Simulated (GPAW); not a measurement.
# Al K ELNES/XANES of AlCr2 (I4/mmm) from DFT, part 3 of 3

Aim: the near-edge shape at the Al K edge of AlCr2 (I4/mmm), and what the core hole does to it.

GPAW 26.7.0; X-ray absorption from dipole matrix elements to empty bands, plane-wave PAW LDA.

So far. Step 5 (Spectrum with XCH, Al atom 3): The total-energy difference is 1548.82 eV. Step 6 (Spectrum with FCH, Al atom 3): The scaled spectrum changes by 3 % r.m.s. The highest intensity below 16 eV goes from 6.3 eV (1.78) to 6.4 eV (1.78).

### 8. Spectrum with XCH, Al atom 3

A smaller cell brings the holes closer; here they are 2.9 Å apart.

Changed against the first core-hole run: supercell atoms from 15 to 3; the field's mesh follows (4×4×4 to 6×6×6).

File xas.py:

```python
import numpy as np
from ase import Atoms
from ase.parallel import parprint, paropen
from gpaw import GPAW, PW, FermiDirac, Mixer, MixerDif, setup_paths
from gpaw.test import gen
setup_paths.insert(0, '.')
gen('Al', name='fch1s', xcname='LDA', corehole=(1, 0, 1), write_xml=True)
from gpaw.mpi import world
world.barrier()

atoms = Atoms('Cr2Al',
    cell=[[0, -2.93077934, 0],
     [-2.93077934, 0, 0],
     [1.46538967, -1.46538967, -4.31284226]],
    scaled_positions=[[0.68450727, 0.31549273, 0.63098546],
     [0.31549273, 0.68450727, 0.36901454],
     [0, 0, 0]],
    magmoms=[3.0, 3.0, 0.0],
    pbc=True)
atoms.calc = calc = GPAW(legacy_gpaw=True, mode=PW(430, force_complex_dtype=True), xc='LDA', setups={2: 'fch1s'},
    kpts={'size': (6, 6, 6), 'gamma': True}, occupations=FermiDirac(0.1),
    charge=-1, mixer=MixerDif(0.05, 8, 50), maxiter=150,
    convergence={'density': 0.0001, 'eigenstates': 1e-6}, txt='scf.txt')
energy = atoms.get_potential_energy() + calc.get_reference_energy()
ef = calc.get_fermi_level()
out = dict(energy=energy, fermi=ef, forces=atoms.get_forces().tolist(), magmoms=atoms.get_magnetic_moments().tolist())
parprint(f'all-electron energy {energy:.4f} eV, Fermi level {ef:.4f} eV')
ev = np.array([[calc.get_eigenvalues(k, s) for k in range(len(calc.get_ibz_k_points()))] for s in range(calc.get_number_of_spins())])
out['homo'], out['lumo'], out['counts'] = ev[ev < ef].max(), ev[ev > ef].min(), sorted(set((ev < ef).sum((0, 2)).tolist()))
out['filled'] = (ev[:, 0] < ef).sum(1).tolist()

from ase.units import Ha
from gpaw.xas import dipole_matrix_elements
nb = int(calc.get_number_of_electrons() / 2) + 35
top = nb
nscf = calc.fixed_density(kpts={'size': (7, 7, 7), 'gamma': True},
    convergence={'eigenstates': 1.0}, txt='nscf.txt')
nscf.diagonalize_full_hamiltonian(nbands=nb)
cell = atoms.cell.array
ops = [cell.T @ U.T @ np.linalg.inv(cell.T) for U in nscf.wfs.kd.symmetry.op_scc]
E = np.arange(-6, 34, 0.1)
fwhm = np.interp(E, [4, 25], [0.9, 3.5])
Y, X, zero, highest = 0, 0, 1e9, 1e9
for spin in range(nscf.get_number_of_spins()):
    wfs = nscf.wfs
    mine = wfs.bd.get_slice()  # this rank's bands
    A = dipole_matrix_elements(wfs.setups[2])
    eps = np.zeros((wfs.kd.nibzkpts, nb))
    d = np.zeros((3, A.shape[1], wfs.kd.nibzkpts, nb), complex)
    for kpt in wfs.kpt_u:
        if kpt.s == spin and 2 in kpt.P_ani:
            eps[kpt.k, mine] = kpt.eps_n * Ha
            d[:, :, kpt.k, mine] = (kpt.weight * wfs.nspins / 2) ** 0.5 * np.inner(A, kpt.P_ani[2])
    world.sum(eps)
    world.sum(d)
    T = np.einsum('amkn,bmkn->abkn', d, d.conj()).real
    T = sum(np.einsum('ai,ijkn,bj->abkn', R, T, R) for R in ops) / len(ops)
    empty = eps > ef
    zero, highest = min(zero, eps[empty].min()), min(highest, eps[:, top - 1].min())
    lines = [(eps, T, empty)] if spin == 0 else lines + [(eps, T, empty)]
for eps, T, empty in lines:
    f = np.einsum('aakn->akn', T).reshape(3, -1)
    x = eps.ravel() - zero
    w = np.interp(x, E, fwhm) / 2.35482
    g = np.exp(-0.5 * ((E[:, None] - x) / w) ** 2) / (w * (2 * np.pi) ** 0.5)
    Y = Y + (f * empty.ravel()) @ g.T
    X = X + (f * ~empty.ravel()) @ g.T
out.update(E=E.round(2).tolist(), xas=Y.tolist(), xes=X.tolist(), zero=zero, valid=highest - zero, nk=len(eps), nb=nb)
for i in range(0, len(E), 10):
    parprint(f'{E[i]:7.2f}', *(f'{v:10.3e}' for v in Y[:, i]))
import json
with paropen('out.json', 'w') as f:
    json.dump(out, f)
```

Started as:

```sh
$ OMP_NUM_THREADS=1 mpirun -n 4 gpaw python xas.py
```

Numbers of over 12 decimals in the logs are rounded to 6 here.

The program printed:

```text
Input parameters:
  charge: -1
  convergence: {density: 0.0001,
                eigenstates: 1e-06}
  kpts: {gamma: True,
         size: (6, 6, 6)}
  maxiter: 150
  mixer: {backend: pulay,
          beta: 0.05,
          method: difference,
          nmaxold: 8,
          weight: 50}
  mode: {ecut: 430.0,
         force_complex_dtype: True,
         name: pw}
  occupations: {fixmagmom: False,
[...]
<dir> UserWarning: Using symmetrized grid: (24,24,24).

  warnings.warn('Using symmetrized grid: ({},{},{}).\n'.format(*N_c))
all-electron energy -62108.3598 eV, Fermi level 10.6257 eV
  -6.00  4.431e-61  4.431e-61  1.235e-60
  -5.00  1.168e-44  1.168e-44  2.923e-44
  -4.00  3.497e-31  3.497e-31  7.463e-31
  -3.00  1.225e-20  1.225e-20  2.078e-20
[...]
32.00  1.038e-05  1.038e-05  7.560e-06
  33.00  6.105e-06  6.105e-06  4.757e-06
[key lines of the parts left out:]
Converged after 38 iterations.
Dipole moment: (0.000000, -0.000000, -0.000000) |e|*Ang
Free energy:    -49.641565
Fermi level: 10.62572
```

Run time: 41 s. Hardware: 4 MPI ranks of Intel Xeon Platinum 8488C (Sapphire Rapids), shared host; peak memory 0.39 GiB; 2.7 min of CPU time.

These settings depart from the first run's and aren't meant as converged.

Against the first run the r.m.s. difference is 28 %. A shift of -1.0 eV leaves 18 %. The highest intensity below 16 eV goes from 6.3 eV (1.78) to 6.1 eV (1.92).

| E (eV) | first run | this run |
| --- | --- | --- |
| -2.0 | 0.00 | 0.00 |
| -0.5 | 0.01 | 0.04 |
| 1.0 | 0.40 | 0.79 |
| 2.5 | 0.84 | 0.88 |
| 4.0 | 0.70 | 1.24 |
| 5.5 | 1.49 | 1.70 |
| 7.0 | 1.64 | 1.36 |
| 8.5 | 1.45 | 0.78 |
| 10.0 | 1.12 | 0.95 |
| 11.5 | 0.96 | 1.05 |
| 13.0 | 1.06 | 0.89 |
| 14.5 | 1.00 | 0.89 |
| 16.0 | 0.83 | 1.03 |
| 17.5 | 0.82 | 0.92 |
| 19.0 | 0.78 | 0.69 |
| 20.5 | 0.71 | 0.51 |
| 22.0 | 0.62 | 0.49 |
| 23.5 | 0.58 | 0.53 |
| 25.0 | 0.62 | 0.63 |

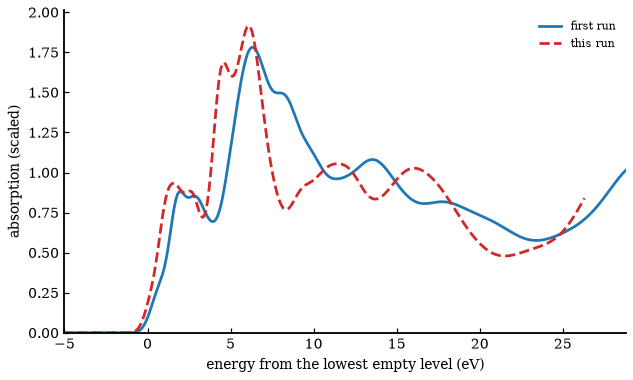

This run beside the first core-hole run.

### 9. With and without the hole

Both curves are counted from their own zero, so only the shift of weight within the empty states shows.

| E (eV) | no hole | XCH |
| --- | --- | --- |
| -2.0 | 0.00 | 0.00 |
| -1.0 | 0.00 | 0.00 |
| 0.0 | 0.09 | 0.09 |
| 1.0 | 0.25 | 0.40 |
| 2.0 | 0.58 | 0.88 |
| 3.0 | 0.57 | 0.84 |
| 4.0 | 0.51 | 0.70 |
| 5.0 | 0.49 | 1.15 |
| 6.0 | 0.91 | 1.74 |
| 7.0 | 1.27 | 1.64 |
| 8.0 | 1.42 | 1.50 |
| 9.0 | 1.40 | 1.32 |
| 10.0 | 1.32 | 1.12 |
| 11.0 | 1.21 | 0.97 |
| 12.0 | 1.24 | 0.98 |
| 13.0 | 1.24 | 1.06 |
| 14.0 | 1.31 | 1.06 |
| 15.0 | 1.26 | 0.93 |
| 16.0 | 1.17 | 0.83 |
| 17.0 | 1.09 | 0.81 |
| 18.0 | 1.08 | 0.82 |
| 19.0 | 1.07 | 0.78 |
| 20.0 | 1.01 | 0.73 |
| 21.0 | 0.94 | 0.68 |
| 22.0 | 0.84 | 0.62 |
| 23.0 | 0.73 | 0.58 |
| 24.0 | 0.66 | 0.58 |
| 25.0 | 0.65 | 0.62 |
| 26.0 | 0.68 | 0.68 |
| 27.0 | 0.71 | 0.78 |

With each curve scaled to its own mean, the area from −2 to 6 eV with the hole is 4.9 against 2.9, and the centre of weight from −1 to 20 eV moves by -1.4 eV: the hole pulls the absorber's empty states down.

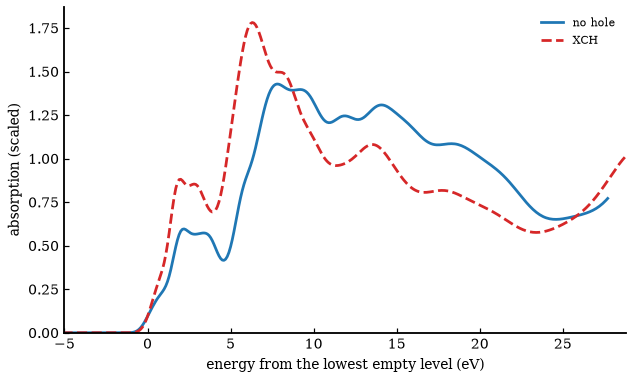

The Al K edge with and without the core hole, each from its own zero; the highest intensity below 16 eV lies at 6.3 eV with the hole.

### 10. Outcome

| Item | Value |
| --- | --- |
| absorber and edge | Al K, atom 3 of the ground-state input (counted from 1) |
| surroundings | 8 Cr at 2.61 Å, 2 Cr at 2.72 Å and 4 Al at 2.93 Å (14-fold, site symmetry 4/mmm) |
| highest intensity below 16 eV | 6.3 eV above the zero, height 1.78 |
| photon energy of the zero (spin-polarised hole, raw) | 1548.8 eV (LDA puts this hole about 7 eV below PBE, itself good to a few eV) |

In words: The Al K edge of atom 3, with 8 Cr at 2.61 Å, 2 Cr at 2.72 Å and 4 Al at 2.93 Å (14-fold, site symmetry 4/mmm), has its highest intensity of the first 16 eV at 6.3 eV above the zero, near 1555 eV in photon energy (LDA puts this hole about 7 eV below PBE, itself good to a few eV), 1.8 times the mean level of the first 20 eV (Gaussian full width 0.9 eV up to 4 eV, rising linearly to 3.5 eV at 25 eV). With each curve scaled to its own mean, the area from −2 to 6 eV with the hole is 4.9 against 2.9, and the centre of weight from −1 to 20 eV moves by -1.4 eV: the hole pulls the absorber's empty states down. Changing the core hole to FCH alters the shape by 3 % r.m.s., so the result is insensitive to this choice. A cell with holes 2.9 Å apart changes the curve by 28 % r.m.s. (18 % after the best shift). At the Al K edge of atom 3 polarisation matters most near 5.4 eV, where the curves differ by 1.2 on this scale. The hole lies in one spin channel, while the script sums the empty states of both and takes the lower zero; where the two channels are split, this blurs and shifts the curve. The starting moments shrank to 0.00 μB or less, so this is hardly a magnetic state. The holes are only 6.3 Å apart, so the shape is probably not converged with cell size; no larger cell was run here. The mesh is coarse (0.27 Å⁻¹ between points), so small maxima may be mesh ripples. The structure is a computed Materials Project entry and may be a hypothetical form.

[Banner, clock and machine lines of the logs are left out without a mark of their own.]

[Logs are printed without paths, hosts, clocks, repeated set-up lines and the standing remarks that a program may print on its own settings, such as how far it seeks lower states.]

[Hosts, paths, dates, database ids (printed as entryN), source tags and the programs' standing remarks are cut or masked in the printed files.]

[Lists of maxima count a maximum above −3 eV only where it reaches 4 % of the highest in the window and stands out from its surroundings by 2 % of it (1.5 % where it reaches 55 %); shoulders and weaker maxima are passed over, and of the rest the first, up to two pre-edge ones and the few strongest are named.]
